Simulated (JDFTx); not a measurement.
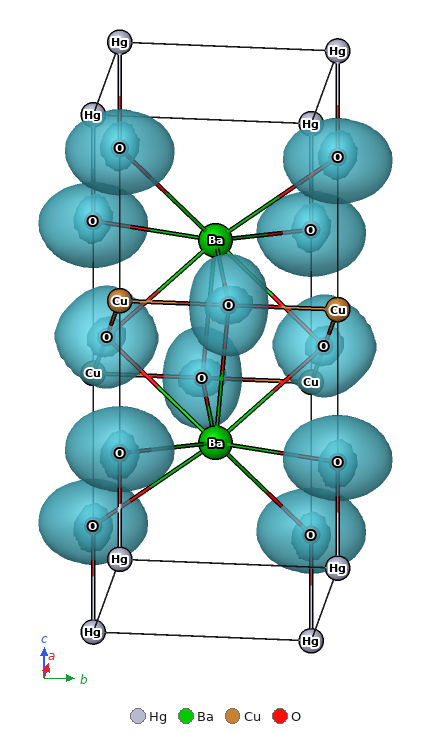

Ba2CuHgO4. Isosurface of the electron localisation function at 0.7 (cyan), seen at an oblique angle. Only the valence region is drawn (cores and ρ < 0.01 e/Å³ removed). Sticks mark near contacts.

Space group P4/mmm; a structure from a database of computed crystals, not necessarily the ambient phase; not relaxed (largest force 0.6 eV/Å); computed pressure about −5 GPa in this cell.

Level of theory: Kohn-Sham DFT of a periodic cell, PBEsol, PseudoDojo-SR-PBEsol-0.4.1-standard in JDFTx 1.7.0 (patched build).

```yaml
crystal:
  lattice:
    - [3.93371, 0.00000, 0.00000]
    - [0.00000, 3.93371, 0.00000]
    - [0.00000, 0.00000, 9.82760]
  atoms:
    - { symbol: Hg, position: [0.00000, 0.00000, 0.00000] }
    - { symbol: Ba, position: [0.50000, 0.50000, 0.30440] }
    - { symbol: Ba, position: [0.50000, 0.50000, 0.69560] }
    - { symbol: Cu, position: [0.00000, 0.00000, 0.50000] }
    - { symbol: O, position: [0.50000, 0.00000, 0.50000] }
    - { symbol: O, position: [0.00000, 0.50000, 0.50000] }
    - { symbol: O, position: [0.00000, 0.00000, 0.20503] }
    - { symbol: O, position: [0.00000, 0.00000, 0.79497] }
```

> Describe the localisation domains.

The ELF exceeds this value in four regions wrapped around O (the valence shell of each), counted in one cell of 8 atoms. Any copies at cell faces, edges or corners count once. Along the contacts the grid gives the following. Cu–O (1.97 Å): the ELF peaks at about 0.80 in the valence shell of O, 0.5 Å from its nucleus, and is about 0.20 at the midpoint; no shared electron pair shows on this line. Hg–O (2.01 Å): the ELF peaks at about 0.80 in the valence shell of O, 0.6 Å from its nucleus, and is about 0.25 at the midpoint; no shared electron pair shows on this line.

Run time: the PBEsol single point behind this (8 atoms in its input) needed 6.9 min of wall time on one thread of AMD EPYC 9R45 (Zen 5). The command was `jdftx -c 1 -i Ba2CuHgO4.in -o Ba2CuHgO4.out`. The host was shared with other jobs, which can slow a run.
